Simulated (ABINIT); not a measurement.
# Li3OBr (Pm-3m): G0W0 in ABINIT against the wavefunction cutoff in GW, part 2 of 2

Aim: move the wavefunction cutoff in GW of a G0W0 run on Li3OBr (Pm-3m) over a wide range.

ABINIT 10.8.3; LDA and many-body steps on it, plane waves. Known limits of the many-body steps: not at the basis limit; no spin-orbit coupling; coarse k mesh.

So far. Step 2 (Screening, 2×2×2 mesh, 36 bands, screening to 106.1 eV): Local fields lower ε∞ by 11 %. On a Γ-centred mesh this coarse the value itself is usually too large, while a short band sum pulls it down. Step 5 (18 Ha): The gap on the mesh goes from 4.25 eV to 6.01 eV, a correction of +1.76 eV.

## (6) Screening, 2×2×2 mesh, 36 bands, screening to 106.1 eV

This step: RPA screening on LDA, plane waves, norm-conserving pseudopotentials.

run.abi reads:

```
acell 3*1.0 Angstrom
rprim 
  3.948643000000 0.000000000000 0.000000000000
  0.000000000000 3.948643000000 0.000000000000
  0.000000000000 0.000000000000 3.948643000000
ntypat 3
znucl 3 35 8
natom 5
typat 1 1 1 2 3
xred 
  0.500000000000 0.000000000000 0.000000000000
  0.000000000000 0.000000000000 0.500000000000
  0.000000000000 0.500000000000 0.000000000000
  0.500000000000 0.500000000000 0.500000000000
  0.000000000000 0.000000000000 0.000000000000
pp_dirpath "pseudos"
pseudos "Li.upf, Br.upf, O.upf"
ecut 36
ngkpt 2 2 2
nshiftk 1
shiftk 0 0 0
kptopt 1
chksymbreak 0
istwfk *1
occopt 1
irdwfk 1
optdriver 3
nband 36
ecuteps 3.9
inclvkb 2
awtr 1
symchi 1
ecutwfn 27
indata_prefix "in"
outdata_prefix "out"
tmpdata_prefix "tmp"
```

Run with:

```sh
OMP_NUM_THREADS=1 mpirun -n 4 abinit run.abi > log
```

What it wrote:

```text
.Version 10.8.3 of ABINIT. v10.8.2 released Aug 2026.

 Symmetries : space group Pm -3 m (#221); Bravais cP (primitive cubic)
[... echo of the input left out ...]
== DATASET  1 ==================================================================
-   mpi_nproc: 4, omp_nthreads: 1 (-1 if OMP is not activated)

--- !DatasetInfo
iteration_state: {dtset: 1, }
dimensions: {natom: 5, nkpt: 4, mband: 36, nsppol: 1, nspinor: 1, nspden: 1, mpw: 2801, }
cutoff_energies: {ecut:  27.0, pawecutdg:  -1.0, }
[...]
--------------------------------------------------------------------------------
[... chi0 elements left out ...]
 For q-point:  0.000010 0.000020 0.000030
  dielectric constant =   4.4711
  dielectric constant without local fields =   5.0109

  Average fulfillment of the sum rule on Im[epsilon] for q-point    1 :     35.42  [%]
[... wings left out ...]
  q-point number  2        q = ( 0.500000, 0.000000, 0.000000) [r.l.u.]
--------------------------------------------------------------------------------
[... chi0 elements left out ...]
  Average fulfillment of the sum rule on Im[epsilon] for q-point    2 :     48.63  [%]

 [... 2 further q-points ...]
```

Run time: 5.4 s. Hardware: 4 MPI ranks of Arm Neoverse N1, shared host; peak memory 0.33 GiB.

This step gave:

```
ε∞ with local fields, on this mesh, along the program's q direction : 4.471
the same without local fields                                       : 5.011
plasma frequency                                                    : 22.20 eV
plane waves in the screening matrix                                 : 171
```

## (7) 27 Ha

This step: G0W0 on LDA, plane waves, norm-conserving pseudopotentials.

Edit run.abi of step 6 so:

```diff
@@ -26,8 +26,17 @@
 irdwfk 1
-optdriver 3
+optdriver 4
 nband 36
+gwcalctyp 0
+ecutsigx 27
+symsigma 1
+nkptgw 2
+kptgw 
+  0.5000000000 0.5000000000 0.0000000000
+  0.0000000000 0.0000000000 0.0000000000
+bdgw 
+  10 13
+  9 14
 ecuteps 3.9
-inclvkb 2
-awtr 1
-symchi 1
+irdscr 1
+ppmodel 1
 ecutwfn 27
```

What it wrote:

```text
.Version 10.8.3 of ABINIT. v10.8.2 released Aug 2026.

 Symmetries : space group Pm -3 m (#221); Bravais cP (primitive cubic)
[... echo of the input left out ...]
== DATASET  1 ==================================================================
-   mpi_nproc: 4, omp_nthreads: 1 (-1 if OMP is not activated)

--- !DatasetInfo
iteration_state: {dtset: 1, }
dimensions: {natom: 5, nkpt: 4, mband: 36, nsppol: 1, nspinor: 1, nspden: 1, mpw: 2801, }
cutoff_energies: {ecut:  27.0, pawecutdg:  -1.0, }
[...]
Band     E0 <VxcDFT>   SigX SigC(E0)      Z dSigC/dE  Sig(E)    E-E0       E
[...]
13   8.012  -8.679  -3.733  -3.194   0.838  -0.193  -7.211   1.468   9.480
       14   8.012  -8.679  -3.733  -3.194   0.838  -0.193  -7.211   1.468   9.480

== END DATASET(S) ==============================================================
================================================================================

 -outvars: echo values of variables after computation  --------
           etotal      0.0000000000E+00
            nband          36
             nkpt           4
          spgroup         221
 [... the other variables as echoed above ...]

 Calculation completed.
```

Elapsed: 4.9 s, on 4 MPI ranks; peak memory 0.33 GiB; 19 s of CPU time.

This step gave:

```
G0W0 gap on the points computed              : 6.046 eV
starting gap on the mesh                     : 4.253 eV
k of the valence top                         : 0.5, 0.5, 0
k of the conduction bottom                   : 0.5, 0.5, 0
least direct G0W0 gap on the computed points : 6.046 eV
```

Against the run before, the gap moves by +0.035 eV.

## (8) Screening, 2×2×2 mesh, 36 bands, screening to 106.1 eV

This step: RPA screening on LDA, plane waves, norm-conserving pseudopotentials.

Edit run.abi of step 7 so:

```diff
@@ -26,18 +26,8 @@
 irdwfk 1
-optdriver 4
+optdriver 3
 nband 36
-gwcalctyp 0
-ecutsigx 27
-symsigma 1
-nkptgw 2
-kptgw 
-  0.5000000000 0.5000000000 0.0000000000
-  0.0000000000 0.0000000000 0.0000000000
-bdgw 
-  10 13
-  9 14
 ecuteps 3.9
-irdscr 1
-ppmodel 1
-ecutwfn 27
+inclvkb 2
+awtr 1
+symchi 1
 indata_prefix "in"
```

What it wrote:

```text
.Version 10.8.3 of ABINIT. v10.8.2 released Aug 2026.

 Symmetries : space group Pm -3 m (#221); Bravais cP (primitive cubic)
[... echo of the input left out ...]
== DATASET  1 ==================================================================
-   mpi_nproc: 4, omp_nthreads: 1 (-1 if OMP is not activated)

--- !DatasetInfo
iteration_state: {dtset: 1, }
dimensions: {natom: 5, nkpt: 4, mband: 36, nsppol: 1, nspinor: 1, nspden: 1, mpw: 4337, }
cutoff_energies: {ecut:  36.0, pawecutdg:  -1.0, }
[...]
--------------------------------------------------------------------------------
[... chi0 elements left out ...]
 For q-point:  0.000010 0.000020 0.000030
  dielectric constant =   4.4699
  dielectric constant without local fields =   5.0096

  Average fulfillment of the sum rule on Im[epsilon] for q-point    1 :     35.42  [%]
[... wings left out ...]
  q-point number  2        q = ( 0.500000, 0.000000, 0.000000) [r.l.u.]
--------------------------------------------------------------------------------
[... chi0 elements left out ...]
  Average fulfillment of the sum rule on Im[epsilon] for q-point    2 :     48.63  [%]

 [... 2 further q-points ...]
```

It took 6 s on 4 MPI ranks; peak memory 0.24 GiB; 24 s of CPU time.

Numbers from this step:

| Quantity | Value |
| --- | --- |
| ε∞ with local fields, on this mesh, along the program's q direction | 4.470 |
| the same without local fields | 5.010 |
| plasma frequency | 22.20 eV |
| plane waves in the screening matrix | 171 |

## (9) 36 Ha

This step: G0W0 on LDA, plane waves, norm-conserving pseudopotentials.

Edit run.abi of step 8 so:

```diff
@@ -26,8 +26,17 @@
 irdwfk 1
-optdriver 3
+optdriver 4
 nband 36
+gwcalctyp 0
+ecutsigx 36
+symsigma 1
+nkptgw 2
+kptgw 
+  0.5000000000 0.5000000000 0.0000000000
+  0.0000000000 0.0000000000 0.0000000000
+bdgw 
+  10 13
+  9 14
 ecuteps 3.9
-inclvkb 2
-awtr 1
-symchi 1
+irdscr 1
+ppmodel 1
 indata_prefix "in"
```

What it wrote:

```text
.Version 10.8.3 of ABINIT. v10.8.2 released Aug 2026.

 Symmetries : space group Pm -3 m (#221); Bravais cP (primitive cubic)
[... echo of the input left out ...]
== DATASET  1 ==================================================================
-   mpi_nproc: 4, omp_nthreads: 1 (-1 if OMP is not activated)

--- !DatasetInfo
iteration_state: {dtset: 1, }
dimensions: {natom: 5, nkpt: 4, mband: 36, nsppol: 1, nspinor: 1, nspden: 1, mpw: 4337, }
cutoff_energies: {ecut:  36.0, pawecutdg:  -1.0, }
[...]
Band     E0 <VxcDFT>   SigX SigC(E0)      Z dSigC/dE  Sig(E)    E-E0       E
[...]
13   8.012  -8.680  -3.736  -3.194   0.838  -0.193  -7.212   1.468   9.480
       14   8.012  -8.680  -3.736  -3.194   0.838  -0.193  -7.212   1.468   9.480

== END DATASET(S) ==============================================================
================================================================================

 -outvars: echo values of variables after computation  --------
           etotal      0.0000000000E+00
            nband          36
             nkpt           4
          spgroup         221
 [... the other variables as echoed above ...]

 Calculation completed.
```

Elapsed: 5.6 s, on 4 MPI ranks; peak memory 0.23 GiB.

This step gave:

| Item | Value |
| --- | --- |
| G0W0 gap on the points computed | 6.055 eV |
| starting gap on the mesh | 4.253 eV |
| k of the valence top | 0.5, 0.5, 0 |
| k of the conduction bottom | 0.5, 0.5, 0 |
| least direct G0W0 gap on the computed points | 6.055 eV |

Against the run before, the gap moves by +0.009 eV.

## (10) The runs together

Times are wall times on 4 MPI ranks of Arm Neoverse N1, shared host, good to a factor of about two. A run's time includes the screening step that it read.

| run | mesh | bands | screening cutoff (eV) | DFT gap (eV) | gap on the mesh (eV) | direct (eV) | ε∞ used | time |
| --- | --- | --- | --- | --- | --- | --- | --- | --- |
| 10.8 Ha | 2×2×2 | 36 | 106.1 | 4.253 | 5.949 | 5.949 | 4.56 | 7.9 s |
| 18 Ha | 2×2×2 | 36 | 106.1 | 4.253 | 6.011 | 6.011 | 4.49 | 8.8 s |
| 27 Ha | 2×2×2 | 36 | 106.1 | 4.253 | 6.046 | 6.046 | 4.47 | 10 s |
| 36 Ha | 2×2×2 | 36 | 106.1 | 4.253 | 6.055 | 6.055 | 4.47 | 12 s |

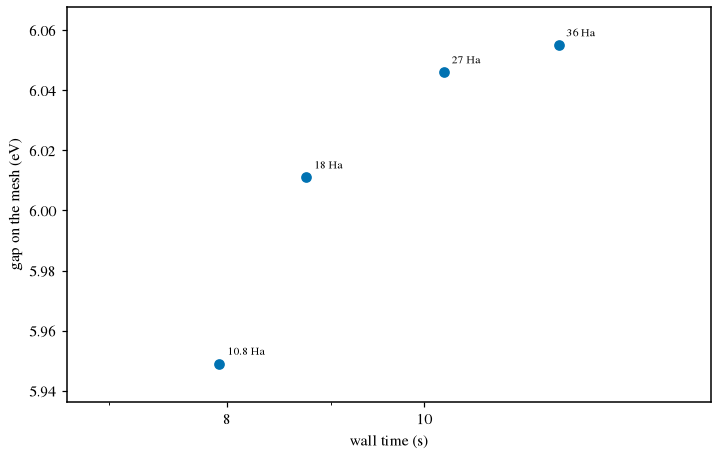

Result against wall time.

## (11) Summary of results

```json
{
 "10.8 Ha": "5.949 eV",
 "18 Ha": "6.011 eV",
 "27 Ha": "6.046 eV",
 "36 Ha": "6.055 eV",
 "known limits": "not at the basis limit; no spin-orbit coupling; coarse k mesh"
}
```

**Reading.** The setting moved: wavefunction cutoff in GW. From 10.8 Ha to 36 Ha the gap moves by +0.11 eV. It holds to 0.03 eV from 27 Ha on. Bands and screening cutoff are coupled, so a series along one setting does not show full convergence. The exchange cutoff follows the wavefunction cutoff here. Bands and cutoff are finite, so the gap is not at the basis limit. The miss can reach some tenths of an eV and take either sign; the mesh is an error of its own. In the G0W0 runs levels were corrected at 2 k points alone, so a gap called «on the mesh» is the least over those, and an edge elsewhere would be missed. The 2×2×2 mesh is coarse for this cell, which bears on the long-range parts of exchange and screening. The many-body steps are scalar-relativistic: spin-orbit coupling is not in them.

[Paths, hosts, dates, memory and timing lines, banners, echoed tables and standing remarks are left out of the program output.]

[Logs are printed without paths, hosts, clocks, repeated set-up lines and the standing remarks that a program may print on its own settings, such as how far it seeks lower states.]

[Runs of the session that timed out or met a known fault of the program may be left out.]

[Hosts, paths, dates, database ids (printed as entryN), source tags and the programs' standing remarks are cut or masked in the printed files.]

[G0W0 gaps are taken among the corrected bands and points alone; a level outside them can change the order at an edge.]

[Where the unnamed code stands beside ABINIT at settings called matched, ABINIT's density can come from a denser mesh and the files from another edition; pairs whose starting gaps differed by over 0.03 eV were left out, so agreement reads better than it is.]
